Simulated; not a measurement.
## Rb₄Al: single-point calculation

Rb₄Al (slab, 5 atoms in the cell), computed with DFT PBE, scalar-relativistic, plane waves, PAW, no spin polarisation.

The structure derives from a Materials Project entry. It belongs to a series of runs on one base structure; here: Al at a hollow Rb-Rb-Rb site. Figures and captions count atoms from 1; the log counts them from 0 in places.

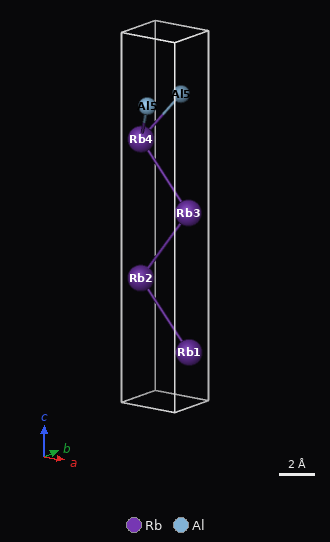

The structure as given in the input (ball-and-stick view of the cell of the calculation, with the vacuum cut short, seen slightly off an axis; atoms are numbered from 1 in the order of the input). Near neighbours in the crystal (not all of them lie inside the picture): Rb has 9 Rb at 5.08 to 5.18 Å; Rb has 12 Rb at 4.94 to 5.18 Å; Rb has 3 Al at 3.79 to 3.80 Å and 9 Rb at 5.08 to 5.13 Å; Al has 3 Rb at 3.79 to 3.80 Å.

**The input**
```yaml
crystal:
  lattice:
    - [5.07635252, 0.0, 0.0]
    - [-2.53817626, 4.44471898, 0.0]
    - [0.0, 0.0, 32.4120041919]
  atoms:
    - { symbol: Rb, position: [0.83971126, 0.67942252, 0.2776748993] }
    - { symbol: Rb, position: [0.16028874, 0.32057748, 0.4079970316] }
    - { symbol: Rb, position: [0.8336615257, 0.6673230514, 0.5313792207] }
    - { symbol: Rb, position: [0.1619593712, 0.3239187424, 0.6605170335] }
    - { symbol: Al, position: [0.4930049201, 0.9860098402, 0.7343250725] }
basis:
  ecutwfc: 420.0
  fft_grid_basis: typed
kpoints:
  mp_grid: { grid: [13, 13, 1] }
hamiltonian:
  xc: pbe
  pseudopotentials: { kind: paw }
scf:
  occupations: { method: gaussian, width: 0.1 }
output:
  forces: true
  eigenvalues: true
  band_densities:
    - { e_range: [-2.0, -1.0] }
    - { e_range: [-1.0, -0.5] }
    - { e_range: [-0.5, -0.25] }
    - { e_range: [-0.25, 0.0] }
    - { e_range: [0.0, 0.25] }
    - { e_range: [0.25, 0.5] }
    - { e_range: [0.5, 1.0] }
    - { e_range: [1.0, 1.5] }
  band_residual_tolerance: 1.0e-05
  write_potential: true
  elf: true
  write_density: true
  volumetric_format: npy
efield:
  axis: 3
  dipole_correction: true
  ramp_width: 0.04
checkpoint:
  read: start.run
  write: ck
  compress: false
  write_wavefunctions: false
  write_every: 100000
```

Hardware: 1 thread of Arm Neoverse V1, 112 GiB of memory available, shared host.

Run as:
```bash
dft run input.yaml --threads 1 --pin off --max-ram 2211MiB --backend cpu --events-out ev --progress --plain --runs-dir out
```

**What the program printed**
```
Warning: checkpoint.read: spin treatment differs: saved collinear, current unpolarized; the saved charge density seeds this run and the saved magnetisation is not carried: this deck is unpolarised; the saved density holds an absolute magnetisation of 1.4e-4 μB; saved orbitals and DFT+U occupations are not carried; the saved PAW projector densities are carried summed over spin
Warning: checkpoint.read: the saved run's efield ramp began at efield.ramp_position = 0.980000, but the saved density leaves too little vacuum round it, so this run places its ramp from its own atoms (work_function.ramp_position in the report). The Fermi level and the eigenvalues can then be counted from another zero than the saved run's; to compare levels, type one efield.ramp_position in both inputs.
Engine: dft, aarch64-unknown-linux-gnu
Pseudopotentials: kind: paw
Pseudopotential: Rb, paw, valence charge 9, recommended cutoff 420 eV (normal), Rb.paw
Pseudopotential: Al, paw, valence charge 3, recommended cutoff 420 eV (normal), Al.paw
Functional definition: PBE
  parameter kappa = 0.804
  parameter beta = 0.06672455060314922
  exchange = pbe_x(kappa = kappa, mu = beta*pi^2/3)
  correlation = pbe_c(beta = beta)
Crystal: 5 atoms, lattice volume = 731.311 Å³
Basis set: ecut = 420 eV, 14351 PW (Γ), exchange–correlation on 72×72×450 points (8 copies of the dense FFT grid, shifted against one another)
Bands: 25, of which v1, the nominal top of the filled ones, is band 20 counted from 1 (19 counted from 0)
Symmetry: 2 space group operations
Space group: Cm (ITA 8), of the structure as read, at distance tolerance 9.0e-5 Å
k-points: 49 of 169 (time reversal used)
Non-local potential: Rb, projectors of the file, l = 0: 3, l = 1: 2, l = 2: 2
Non-local potential: Al, projectors of the file, l = 0: 2, l = 1: 2, l = 2: 1
PAW form: soft (Blöchl's): semilocal exchange-correlation on the pseudo side does not see the compensation charge
PAW one-centre angular grid: Rb, 110 points (default); XC on 64 Gauss nodes
PAW one-centre angular grid: Al, 110 points (default); XC on 64 Gauss nodes
Initial density: read from a saved state, or passed on in memory by an earlier SCF of this step, an earlier step, the calling program or the single point that the run made first
Initial wavefunctions: pseudopotential atomic-orbital guess
Functional: x = pbe(κ = 0.804, μ = 0.2195149727645171), c = pbe(β = 0.06672455060314922)
iter 1 solved again at ethr=5.96e-5 eV; its pass at ethr=3.10e-3 eV (dr2=2.33e-2 eV) is discarded
SCF iter   1: F=—  HF=-13604.445845 eV  |F-HF|=—  |Δ(HF+E_count)|=         —  Δρ=2.53e-4  dr2=2.04e-2  ethr=5.96e-5  p=-0.159 e·Å  D=-3.94e-2 V/Å  ΔV_dip=1.28 eV  dr2_dipole=2.37e-3  V_vac-E_F(+/−)=3.55/2.27 eV  ⟨swp⟩=3.3  Hψ=9702  notcnv=0
efield: sawtooth ramp at fractional position 0.9860 (placed from the atoms, in the widest stretch of the axis that holds none; the zero of the levels goes with the place), width 0.0400; the density the first Hamiltonian is built on has a dipole p = -0.159 e·Å; the dipole correction subtracts the counter field D = -3.94e-2 V/Å, which shifts the + side's vacuum level by +1.28 eV against the − side's; the planar-averaged density in the ramp window peaks in size at 1.9e-6 e/Å³
preconditioner: auto → LDOS  [metal: Δε(μ)=0.008 eV  Ē_g=2.410 eV  σ=0.100 eV  W_gap=0.05  n_scr=70 (ndim 8)  ℏωp=3.6 eV  f_vac=0.399  D(μ)=5.46/eV (n_scr^D=10)  β→1.0]
SCF iter   2: F=—  HF=-13604.444403 eV  |F-HF|=—  |Δ(HF+E_count)|=   1.44e-3  Δρ=8.91e-5  dr2=3.97e-4  ethr=5.23e-5  p=-0.160 e·Å  D=-3.95e-2 V/Å  ΔV_dip=1.28 eV  dr2_dipole=8.57e-5  V_vac-E_F(+/−)=3.56/2.28 eV  ⟨swp⟩=1.1  Hψ=1228  notcnv=0
SCF iter   3: F=—  HF=-13604.444388 eV  |F-HF|=—  |Δ(HF+E_count)|=   1.51e-5  Δρ=6.93e-5  dr2=9.65e-5  ethr=1.02e-6  p=-0.161 e·Å  D=-3.98e-2 V/Å  ΔV_dip=1.29 eV  dr2_dipole=3.57e-8  V_vac-E_F(+/−)=3.57/2.28 eV  ⟨swp⟩=2.1  Hψ=1840  notcnv=0
SCF iter   4: F=—  HF=-13604.444193 eV  |F-HF|=—  |Δ(HF+E_count)|=   1.95e-4  Δρ=1.37e-5  dr2=4.89e-6  ethr=2.48e-7  p=-0.161 e·Å  D=-3.98e-2 V/Å  ΔV_dip=1.29 eV  dr2_dipole=4.27e-7  V_vac-E_F(+/−)=3.57/2.28 eV  ⟨swp⟩=2.0  Hψ=1815  notcnv=0
SCF iter   5: F=—  HF=-13604.444193 eV  |F-HF|=—  |Δ(HF+E_count)|=   3.34e-7  Δρ=3.21e-6  dr2=1.86e-7  ethr=1.25e-8  p=-0.161 e·Å  D=-3.99e-2 V/Å  ΔV_dip=1.29 eV  dr2_dipole=5.48e-8  V_vac-E_F(+/−)=3.57/2.27 eV  ⟨swp⟩=2.3  Hψ=1927  notcnv=0
SCF iter   6: F=-13604.444193 eV  HF=-13604.444193 eV  |F-HF|=2.61e-8  |Δ(HF+E_count)|=   4.35e-8  Δρ=1.25e-6  dr2=4.49e-8  ethr=2.56e-10  p=-0.161 e·Å  D=-3.99e-2 V/Å  ΔV_dip=1.29 eV  dr2_dipole=8.30e-9  V_vac-E_F(+/−)=3.57/2.27 eV  ⟨swp⟩=20.8  Hψ=12136  notcnv=0
SCF 1 converged in 6 iterations: F = -13604.444193 eV  dr2 = 4.49e-8
  greatest PAW one-centre occupation: 0.975 electrons in one spin orbital (limit 2), on the Rb atom at site 3 (counted from 0), in its partial waves of l = 0
NSCF: frozen V_eff on 49 k-points
efield: sawtooth ramp at fractional position 0.9860 (kept from the solve that this one continues, or follows in the run), width 0.0400; the density the first Hamiltonian is built on has a dipole p = -0.161 e·Å; the dipole correction subtracts the counter field D = -3.99e-2 V/Å, which shifts the + side's vacuum level by +1.29 eV against the − side's; the planar-averaged density in the ramp window peaks in size at 1.8e-6 e/Å³
WARN: The output density's exchange-correlation potential varies sharply where the density is thin. Do not read a vacuum level from v_tot or v_xc, or from such a field of the output density. On a cell that repeats whose density bears no net charge and no dipole along the vacuum's axis use v_es (v_loc + v_h of the components); under efield.dipole_correction with no amplitude use v_es + v_field, which holds any external_charges[].barrier, or the levels of the report's work_function block, which leave it out; under a non-zero efield.amplitude the vacuum is tilted and has no level; on a cell that repeats and bears such a dipole with no correction it is tilted too, and efield.dipole_correction with no amplitude gives each side of its ramp a level where efield: is served; in a cell that repeats whose density bears a net charge (total_charge, or a fill off its count) it is curved and has none; of a slab under crystal.periodic whose density bears no net charge use v_es, which has a level on each side, short of where the two are joined; of another it falls or rises all the way out and has none; of a slab beside external_charges read slab_vacuum_level instead, which it has where they leave it neutral. The grid or the basis barely resolves most such structure, and the values can differ between equally converged runs; as a rule a tighter scf.convergence.dr2_threshold does not remove it. Where the density itself ripples (under the LDA too) a higher basis.ecutwfc lessens it. The files hold the spikes' plane waves up to the density's cutoff. Files: v_tot_of_output_density and the like, and their columns of v_z.tsv (output.write_potential); v_xc_of_output_density and the like, and their columns of v_comp_z.tsv (output.write_potential_components). Measured: with its Gaussian average of σ = 0.25 Å subtracted twice, the exchange-correlation potential is over 0.1 eV at 381 of the grid points where the equally averaged density (valence and model cores) is under 1e-3 e/Å³, and 0.321 eV at the most among them, at an averaged density of 4.4e-8 e/Å³. See output.write_potential in the manual, Limitations
SCF converged after 6 iterations
Free energy (F): -13604.444193 eV
Harris-Foulkes:  -13604.444193 eV  (|F-HF|=2.61e-8)
Internal energy: -13604.417129 eV  (E = F + TS)
E sigma→0 (E₀):  -13604.430661 eV
Entropy (-TS):   -0.027064 eV (-5.413 meV/atom)
Fermi energy:    -0.269679 eV
Dipole field:    D = -0.039984 V/Å  (p = -0.161595 e·Å, saw-weighted, corrected)
Work function:   Φ+ = 3.5695 eV   Φ− = 2.2735 eV
Levels:          The Fermi level and band energies are counted from a zero that moves with the ramp; work functions are not
--- Per-component energies (eV) ---
  E_band       = -562.895887
  E_kinetic    = 778.690773
  E_local      = -9960.733735  (includes V_loc(G=0)·N_el)
  E_nonlocal   = 705.962872
  E_hartree    = 4314.322528
  E_xc         = -552.183364
  E_vxc        = -563.362373  (∫ρ·V_xc dr)
  E_paw        = -10939.066808  (= ΣΔE_a)
  E_vpaw       = -151.292168  (= ΣTr[D̂ρ^β])
  E_aug_tail   = -0.000005  (compensation charges beyond the density's cutoff)
  E_efield     = 0.003231  (sawtooth field / dipole correction)
  E_vefield    = -0.813772  (∫n·V_field dr)
  E_ewald      = 2048.587380
  E_smearing   = -0.027064  (= −TS)
  E_closure    = 0.000000  (closes the sum)
  Σ components = -13604.444193   (vs F -13604.444193, Δ=0.00e0)
--- Forces (eV/Å), atoms counted from 1 ---
  atom   1  Rb     0.00000000    -0.00219657     0.01931193
  atom   2  Rb     0.00000000     0.00301883    -0.04178955
  atom   3  Rb     0.00000000    -0.00083847     0.02416929
  atom   4  Rb     0.00000000     0.00083691    -0.00593216
  atom   5  Al     0.00000000    -0.00082075     0.00424208
  max |Σ_I F_I| component: 1.59e-6 eV/Å
--- Band table (eV; the first three rows and the last of 49) ---
  k-point 0: bands = ["-29.3438", "-29.2199", "-29.1807", "-28.6471", "-13.4495", "-13.3862", "-13.3853", "-13.3271", "-13.2734", "-13.2721", "-13.2564", "-13.2358", "-13.2345", "-12.7556", "-12.7202", "-12.7188", "-5.0272", "-2.0811", "-1.6531", "-1.1069", "-0.5672", "0.3914", "0.8923", "1.2645", "1.3071"]
  k-point 1: bands = ["-29.3437", "-29.2198", "-29.1806", "-28.6470", "-13.4489", "-13.3899", "-13.3861", "-13.3263", "-13.2777", "-13.2730", "-13.2559", "-13.2392", "-13.2353", "-12.7550", "-12.7243", "-12.7198", "-5.0035", "-2.0254", "-1.6000", "-1.0580", "-0.5182", "0.4071", "0.8841", "1.1110", "1.2802"]
  k-point 2: bands = ["-29.3433", "-29.2195", "-29.1803", "-28.6467", "-13.4474", "-13.3999", "-13.3884", "-13.3240", "-13.2886", "-13.2754", "-13.2556", "-13.2482", "-13.2375", "-12.7532", "-12.7355", "-12.7223", "-4.9358", "-1.8607", "-1.4437", "-0.9157", "-0.3765", "0.4121", "0.6538", "1.0721", "1.2080"]
  k-point 48: bands = ["-29.3418", "-29.2178", "-29.1787", "-28.6450", "-13.4404", "-13.4374", "-13.4091", "-13.3273", "-13.3149", "-13.2991", "-13.2798", "-13.2580", "-13.2544", "-12.7784", "-12.7461", "-12.7431", "-4.5700", "-0.7044", "-0.5324", "-0.2617", "0.0178", "0.3166", "0.5359", "0.9995", "1.1682"]
--- Band densities, each state counted as filled ---
  window                                       electrons  max residual (eV)  cut levels
  e_range: [-2, -1]                             1.017751             3.5e-9           0
  e_range: [-1, -0.5]                           1.431953             3.5e-9           0
  e_range: [-0.5, -0.25]                        1.431953             3.4e-9           0
  e_range: [-0.25, 0]                           0.970414             6.4e-9           0
  e_range: [0, 0.25]                            1.656805             2.8e-6           0
  e_range: [0.25, 0.5]                          1.704142             3.5e-6           0
  e_range: [0.5, 1]                             3.349112             5.5e-7           0
  e_range: [1, 1.5]                             4.958580             4.7e-7           0
```

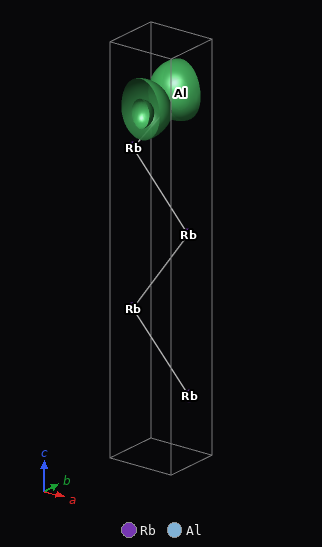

Isosurface of the electron localisation function at 0.75 (green), seen slightly off an axis. Core shells and regions of very low density are left out. Sticks mark near contacts. Counts are for one cell; the picture repeats the cell along the surface. Profiles from the grid: Rb–Al (3.79 Å): the ELF peaks at about 0.90 in the valence shell of Al, 1.0 Å from its nucleus, and drops to about 0.05 between the two atoms (no shared electron pair). Rb–Rb (4.94 Å): the ELF is about 0.20 at the midpoint (no localised pair between them). In a PAW calculation such maps are meaningful between the atoms, not at the nuclei.

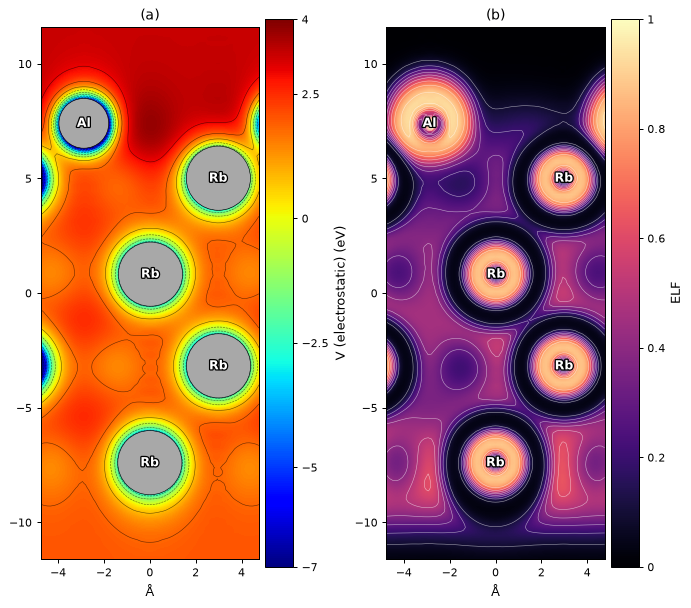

(a) electrostatic potential (local pseudopotential plus Hartree) felt by an electron; (b) electron localisation function on the (110) plane of the calculation cell, a cut from vacuum to vacuum. Grey discs, where drawn, cover atomic cores. Rb–Rb (5.13 Å): the ELF is about 0.15 at the midpoint (no localised pair between them). Rb–Rb (5.18 Å): the ELF is about 0.25 at the midpoint (no shared electron pair). The strong features right at Rb lie inside the PAW spheres (semicore, d or f shells) and say nothing about bonding.

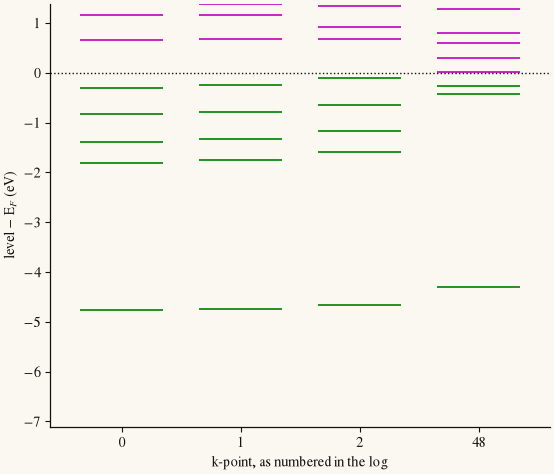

Kohn–Sham levels near the Fermi level (dotted) at the few k-points that the log prints; levels within 0.02 eV of each other stand side by side. The system is metallic on the full mesh.

**Results in brief**

| quantity | value |
| --- | --- |
| outcome | converged |
| electrons treated | 39 |
| free energy | −13604.4442 eV |
| work function, top face | 3.57 eV |
| work function, bottom face | 2.27 eV |
| Fermi energy | −0.270 eV |
| gap on the k-point mesh | none (metallic) |
| work function (upper face) | 3.57 eV |
| largest force (length of the vector) | 0.042 eV/Å |
| wall time | 4.3 min |
| peak memory | 1.3 GiB |

**Notes**

Warnings of the run: the exchange-correlation potential is rough where the density is thin.
